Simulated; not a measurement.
# From r2SCAN to G0W0: ZrO2 (P2_1/c)

How far does one-shot GW move the r2SCAN gap of ZrO2 (P2_1/c)?

Method: r2SCAN, then G0W0 on it, plane waves, PAW.

**What was measured.**

- Gap 4.61 eV: direct optical gap from Tauc plot, main transition; UV-vis diffuse reflectance, Tauc plot; powder (white zirconia pyrolysed in air at 900 C, about 1% tetragonal, some free carbon) (“Dominating role of crystal structure over defect chemistry in black and white zirconia on visible light photocatalytic activity”, 2018, pmc:5882956).

- Gap 4.85 eV: direct optical gap from Tauc plot, main transition; UV-vis diffuse reflectance, Tauc plot; powder (white zirconia pyrolysed in air at 1400 C, pure monoclinic) (“Dominating role of crystal structure over defect chemistry in black and white zirconia on visible light photocatalytic activity”, 2018, pmc:5882956).

## (1) The structure

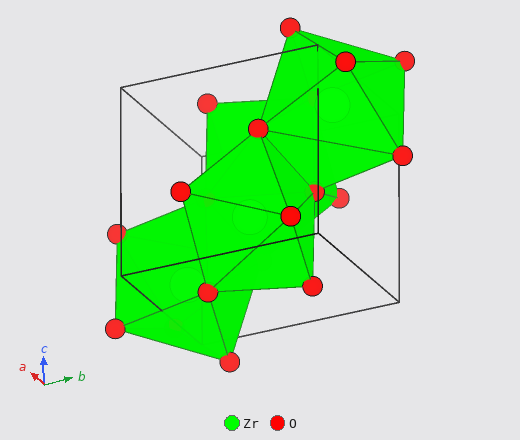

The starting structure, seen from a free direction (zirconium green, oxygen red). Some periodic images of atoms are drawn too.

The cell and positions come from the Crystallography Open Database and are kept as given unless a step says otherwise. The default PAW set here is soft_2. Its files were made with PBE.

## (2) Bands along the symmetry lines

Levels along a band path and on the mesh show where this functional puts the band edges.

This step: DFT, r2SCAN, plane waves, PAW.

File input.yaml:

```yaml
crystal:
  lattice:
    - [5.1487, 0.0, 0.0]
    - [0.0, 5.2023, 0.0]
    - [-0.8477618041, 0.0, 5.2551587544]
  atoms:
    - { symbol: Zr, position: [0.2762, 0.0397, 0.209] }
    - { symbol: Zr, position: [0.7238, 0.5397, 0.291] }
    - { symbol: Zr, position: [0.7238, 0.9603, 0.791] }
    - { symbol: Zr, position: [0.2762, 0.4603, 0.709] }
    - { symbol: O, position: [0.449, 0.7559, 0.4792] }
    - { symbol: O, position: [0.551, 0.2559, 0.0208] }
    - { symbol: O, position: [0.551, 0.2441, 0.5208] }
    - { symbol: O, position: [0.449, 0.7441, 0.9792] }
    - { symbol: O, position: [0.0694, 0.3315, 0.3463] }
    - { symbol: O, position: [0.9306, 0.8315, 0.1537] }
    - { symbol: O, position: [0.9306, 0.6685, 0.6537] }
    - { symbol: O, position: [0.0694, 0.1685, 0.8463] }
kpoints:
  mp_grid: { grid: [4, 4, 4] }
  band_path:
    path:
      - [0.0, 0.0, 0.0]
      - [0.0, 0.5, 0.0]
      - [0.0, 0.5, 0.5]
      - [0.0, 0.0, 0.5]
      - [0.0, 0.0, 0.0]
      - [-0.5, 0.0, 0.5]
      - [-0.5, 0.5, 0.5]
      - [0.0, 0.5, 0.0]
      - [-0.5, 0.5, 0.0]
      - [-0.5, 0.0, 0.0]
      - [0.0, 0.0, 0.0]
    npoints: 10
hamiltonian:
  xc: r2scan
scf:
  occupations: { method: fermi_dirac, width: 0.02 }
  n_extra_bands: 8
output:
  eigenvalues: true
  forces: true
  stress: true
  write_density: true
  write_potential: true
  elf: true
  volumetric_format: npy
```

Started as:

```bash
$ dft run input.yaml --threads 3 --pin off --max-ram 92160MiB --backend cuda --events-out ev --progress --plain --runs-dir out --devices 1 --max-vram 13GiB
```

Numbers of over 12 decimals in the logs are rounded to 6 here.

What it wrote:

```text
scf.n_extra_bands = 8 over 48 filled bands (N_el = 96.0): the run solves 56 bands
GPUs: using 1 of 1 available (devices: 1).
Engine: dft, x86_64-unknown-linux-gnu
Pseudopotentials: kind: paw
Pseudopotential: Zr, paw, valence charge 12, recommended cutoff 500 eV (meta_gga), Zr.paw
Pseudopotential: O, paw, valence charge 6, recommended cutoff 500 eV (meta_gga), O.paw
Functional definition: r2SCAN
  parameter k0 = 0.174
  parameter k1 = 0.065
  parameter a1 = 4.9479
  exchange = r2scan_x(k0 = k0, k1 = k1, a1 = a1)
  correlation = r2scan_c
device memory: the entry about to start is reckoned to put 4.1 GiB on a device that reports 56.5 GiB free (of which the cap on the GPU budget leaves the run 13.0 GiB)
GPU FFT provider: cuFFT
GPU libraries: cuBLAS 13.8.2, cuFFT 12.4.0, cuSOLVER 12.3.4
Crystal: 12 atoms, lattice volume = 140.760 Å³
Basis set: ecut = 500 eV, 3617 PW (Γ), exchange–correlation on 160×160×160 points (64 copies of the dense FFT grid, shifted against one another)
Bands: 56, of which v1, the nominal top of the filled ones, is band 48 counted from 1 (47 counted from 0)
Symmetry: 4 space group operations
Space group: P21/c (ITA 14), of the structure as read, at distance tolerance 5.2e-5 Å
k-points: 30 of 64
Non-local potential: Zr, projectors of the file, l = 0: 3, l = 1: 2, l = 2: 2, l = 3: 2
Non-local potential: O, projectors of the file, l = 0: 2, l = 1: 2, l = 2: 1
PAW form: soft (Blöchl's): semilocal exchange-correlation on the pseudo side does not see the compensation charge
PAW frozen core: Zr, regenerated for the run's functional (the file was generated under x = pbe(κ = 0.804, μ = 0.219515), c = pbe(β = 0.066725))
PAW frozen core: O, regenerated for the run's functional (the file was generated under x = pbe(κ = 0.804, μ = 0.219515), c = pbe(β = 0.066725))
PAW one-centre angular grid: Zr, 590 points (default); XC on 160 Gauss nodes
PAW one-centre angular grid: O, 302 points (default); XC on 160 Gauss nodes
Initial density: superposition of atomic densities (neutral atoms: chi_scale 0, normalization atom), corrected by the library's trained network
Initial wavefunctions: pseudopotential atomic-orbital guess
GPU buffer pool allocated for 64000 grid points (all kernels)
GPU transforms: local potential and band sums: pruned to the plane-wave sphere, on 40×40×40
Functional: x = r2scan, c = r2scan; τ floored in thin density (d = 2e-4 eV/Å³)
SCF iter   1: F=—  HF=-21352.673868 eV  |F-HF|=—  |Δ(HF+E_count)|=         —  Δρ=1.41e-2  dr2=3.37e-1  dr2_τ=7.39e-1  ethr=1.77e-3  ⟨swp⟩=6.9  Hψ=6023  notcnv=0
preconditioner: auto → Resta (q_TF=auto, 2.560 Å⁻¹)  ε∞=3.9  [insulator: Δε(μ)=4.483 eV  Ē_g=17.322 eV  σ=0.020 eV  W_gap=1.00  n_scr=34 (ndim 8)  ℏωp=29.4 eV  f_vac=0.028  D(μ)=0.00/eV (n_scr^D=0)  ε∞_Penn≈3.9]
SCF iter   2: F=—  HF=-21352.901245 eV  |F-HF|=—  |Δ(HF+E_count)|=   2.27e-1  Δρ=6.54e-3  dr2=2.68e-2  dr2_τ=1.26e-2  ethr=3.51e-4  ⟨swp⟩=2.0  Hψ=3046  notcnv=0  defer=99
SCF iter   3: F=—  HF=-21352.900599 eV  |F-HF|=—  |Δ(HF+E_count)|=   6.47e-4  Δρ=2.72e-3  dr2=5.50e-3  dr2_τ=7.59e-4  ethr=2.79e-5  ⟨swp⟩=2.6  Hψ=3016  notcnv=0  defer=99
SCF iter   4: F=—  HF=-21352.900809 eV  |F-HF|=—  |Δ(HF+E_count)|=   2.10e-4  Δρ=4.96e-4  dr2=2.04e-4  dr2_τ=4.42e-5  ethr=5.72e-6  ⟨swp⟩=2.0  Hψ=2989  notcnv=0  defer=99
SCF iter   5: F=—  HF=-21352.900736 eV  |F-HF|=—  |Δ(HF+E_count)|=   7.35e-5  Δρ=2.18e-4  dr2=5.86e-5  dr2_τ=1.00e-5  ethr=2.12e-7  ⟨swp⟩=2.0  Hψ=2541  notcnv=0  defer=99
SCF iter   6: F=—  HF=-21352.900709 eV  |F-HF|=—  |Δ(HF+E_count)|=   2.63e-5  Δρ=5.40e-5  dr2=3.62e-6  dr2_τ=3.19e-7  ethr=6.11e-8  ⟨swp⟩=2.0  Hψ=2387  notcnv=0  defer=99
SCF iter   7: F=—  HF=-21352.900710 eV  |F-HF|=—  |Δ(HF+E_count)|=   7.27e-7  Δρ=2.82e-5  dr2=1.13e-6  dr2_τ=6.67e-8  ethr=3.77e-9  ⟨swp⟩=2.1  Hψ=2587  notcnv=0  defer=99
SCF iter   8: F=-21352.900710 eV  HF=-21352.900710 eV  |F-HF|=1.82e-9  |Δ(HF+E_count)|=   1.72e-7  Δρ=3.07e-6  dr2=1.14e-8  dr2_τ=1.79e-9  ethr=1.04e-10  ⟨swp⟩=15.9  Hψ=15007  notcnv=0
SCF 1 converged in 8 iterations: F = -21352.900710 eV  dr2 = 1.14e-8
  greatest PAW one-centre occupation: 0.991 electrons in one spin orbital (limit 2), on the Zr atom at site 3 (counted from 0), in its partial waves of l = 1
device memory: the entry about to start is reckoned to put 2.7 GiB on a device that reports 51.8 GiB free (of which the cap on the GPU budget leaves the run 13.0 GiB)
NSCF: frozen V_eff on 101 k-points
SCF converged after 8 iterations
Free energy (F): -21352.900710 eV
Harris-Foulkes:  -21352.900710 eV  (|F-HF|=1.82e-9)
Internal energy: -21352.900710 eV  (E = F + TS)
E sigma→0 (E₀):  -21352.900710 eV
Fermi energy:    12.280281 eV
--- Per-component energies (eV) ---
  E_band       = -442.640993
  E_kinetic    = 2757.079443
  E_local      = -5078.376046  (includes V_loc(G=0)·N_el)
  E_nonlocal   = 678.203477
  E_hartree    = 1706.448905
  E_xc         = -1221.653688
  E_vxc        = -1704.960768  (∫ρ·V_xc dr)
  E_paw        = -13158.506214  (= ΣΔE_a)
  E_vpaw       = -611.467218  (= ΣTr[D̂ρ^β])
  E_aug_tail   = 0.008199  (compensation charges beyond the density's cutoff)
  E_vtau       = 103.967856  (kinetic-family band-sum trace: ∫τ·v_τ [+ j·A + Jᵃ·Aᵃ] dr)
  E_ewald      = -7035.190292
  E_core_change = -0.914494  (= ΣΔE_core)
  E_smearing   = -0.000000  (= −TS)
  E_closure    = 0.000000  (closes the sum)
  Σ components = -21352.900710   (vs F -21352.900710, Δ=0.00e0)
--- Forces (eV/Å), atoms counted from 1 ---
  atom   1  Zr    -0.05285759     0.09011790     0.05600919
  atom   2  Zr     0.05285759     0.09011790    -0.05600919
  atom   3  Zr     0.05285759    -0.09011790    -0.05600919
  atom   4  Zr    -0.05285759    -0.09011790     0.05600919
  atom   5  O      0.00612388     0.10820853    -0.03507240
  atom   6  O     -0.00612388     0.10820853     0.03507240
  atom   7  O     -0.00612388    -0.10820853     0.03507240
  atom   8  O      0.00612388    -0.10820853    -0.03507240
  atom   9  O     -0.02885352    -0.00227710    -0.04404448
  atom  10  O      0.02885352    -0.00227710     0.04404448
  atom  11  O      0.02885352     0.00227710     0.04404448
  atom  12  O     -0.02885352     0.00227710    -0.04404448
  max |Σ_I F_I| component: 2.78e-17 eV/Å
--- Stress (GPa, compression-positive) ---
        1.228340       0.000000      -0.352056
        0.000000       1.785073       0.000000
       -0.352053       0.000000       1.232811
  P = ⅓ Tr σ = 1.4154 GPa (14.154 kbar)
--- Band table (eV; the first three rows and the last of 30) ---
  k-point 0: bands = [... 44 lower, 9.5841, 9.6806, 9.9702, 10.1963, 14.7237, 15.0982, 15.3453, 15.6362, ... 4 higher]
  k-point 1: bands = [... 44 lower, 9.5595, 9.6099, 9.7998, 9.9595, 14.7839, 15.1073, 15.1230, 15.5481, ... 4 higher]
  k-point 2: bands = [... 44 lower, 9.4151, 9.4151, 9.7296, 9.7296, 14.9362, 14.9362, 15.2580, 15.2580, ... 4 higher]
  k-point 29: bands = [... 44 lower, 9.1780, 9.1780, 9.4928, 9.4928, 14.7822, 14.7822, 15.3296, 15.3296, ... 4 higher]
```

Wall time 15 s (1 × NVIDIA H100 80GB HBM3 (shared by 6 runs) with 3 threads of AMD EPYC 7R13 (Zen 3), shared host); peak memory 1.2 GiB; 14 s of CPU time.

The column dr2 measures how far the density is from self-consistency, as an energy; F and HF (Harris–Foulkes) agree once it is small.

Numbers from this step:

```
pressure             : 1.415 GPa
filled bands         : 48
gap                  : 4.165 eV
valence top at       : Γ
conduction bottom at : Y_2
least direct gap     : 4.235 eV
```

Over mesh and path the gap is 4.165 eV, from k = Γ to k = (-0.500, 0.000, 0.000). The least direct gap found is 4.235 eV, at k = (-0.500, 0.000, 0.000).

The electronic bands at the labelled points (eV, zero at the top of the highest nominally filled band):

| point | band 45 | band 46 | band 47 | band 48 | band 49 | band 50 | band 51 | band 52 |
| --- | --- | --- | --- | --- | --- | --- | --- | --- |
| Γ | -0.61 | -0.52 | -0.23 | 0.00 | 4.53 | 4.90 | 5.15 | 5.44 |
| Z | -0.82 | -0.82 | -0.44 | -0.44 | 5.02 | 5.02 | 5.41 | 5.41 |
| D | -0.90 | -0.90 | -0.66 | -0.66 | 4.86 | 4.86 | 5.02 | 5.02 |
| B | -0.78 | -0.78 | -0.47 | -0.47 | 4.74 | 4.74 | 5.06 | 5.06 |
| Γ | -0.61 | -0.52 | -0.23 | 0.00 | 4.53 | 4.90 | 5.15 | 5.44 |
| A | -0.95 | -0.95 | -0.48 | -0.48 | 4.35 | 4.35 | 5.41 | 5.41 |
| E | -1.02 | -1.02 | -0.70 | -0.70 | 4.59 | 4.59 | 5.13 | 5.13 |
| Z | -0.82 | -0.82 | -0.44 | -0.44 | 5.02 | 5.02 | 5.41 | 5.41 |
| C2 | -0.96 | -0.96 | -0.58 | -0.58 | 4.78 | 4.78 | 5.13 | 5.13 |
| Y2 | -0.74 | -0.56 | -0.42 | -0.07 | 4.17 | 5.05 | 5.10 | 5.28 |
| Γ | -0.61 | -0.52 | -0.23 | 0.00 | 4.53 | 4.90 | 5.15 | 5.44 |

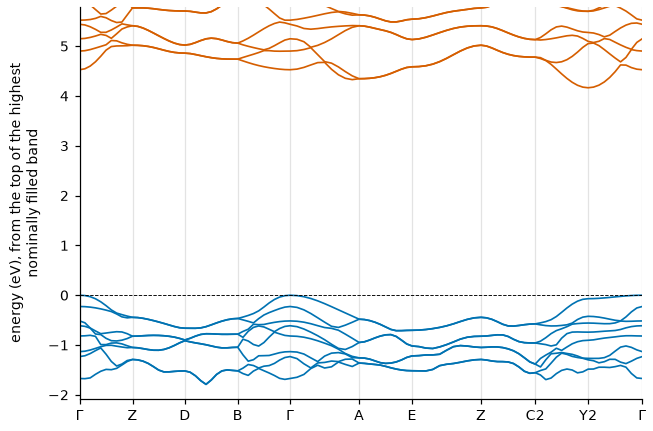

Electronic bands along the path; lines of filled and empty bands in two colours.

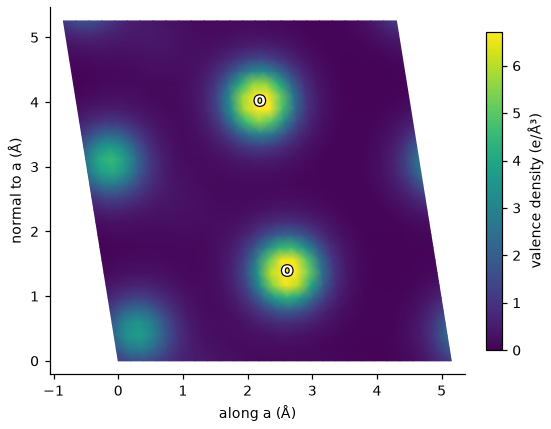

Valence density in the ac plane at fractional y = 0.244, with atoms of O within 0.2 Å of it. It is the smooth field of the valence electrons, not physical close to the nuclei. The map starts off the cell's origin, so that atoms lie inside it.

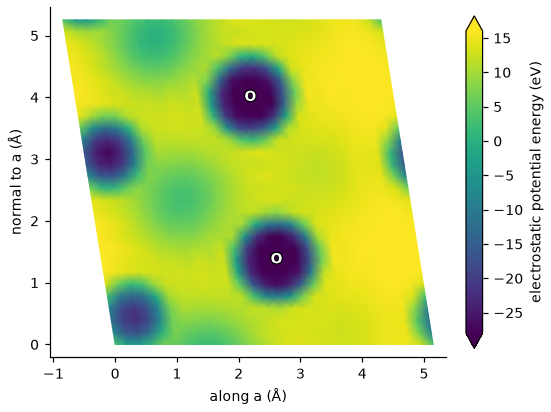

Electrostatic potential energy in the ac plane at fractional y = 0.244, with atoms of O within 0.2 Å of it. With pseudopotentials it is smooth inside the atoms' cores, unlike the true potential. The map starts off the cell's origin, so that atoms lie inside it.

[end of part 1 of 3]

[Paths, hosts, dates, memory and timing lines, banners, echoed tables and standing remarks are left out of the program output.]

[Logs are printed without paths, hosts, clocks, repeated set-up lines and the standing remarks that a program may print on its own settings, such as how far it seeks lower states.]

[Runs of the session that timed out or met a known fault of the program may be left out.]

[Cells called generated may have been cut or substituted from an entry of the Crystallography Open Database or the Materials Project.]

[Hosts, paths, dates, database ids (printed as entryN), source tags and the programs' standing remarks are cut or masked in the printed files.]

[Where an RPA ε∞ is given, it is that of the G0W0 mesh and is not shown converged in it. Names of k-points follow the symmetry that the program found, which can be lower than the space group named. Band edges on a path are those of the sampled points; other points can move an edge, and change direct to indirect where valleys lie close.]

[Hybrid gaps are those of their k-mesh and are not shown converged in it.]
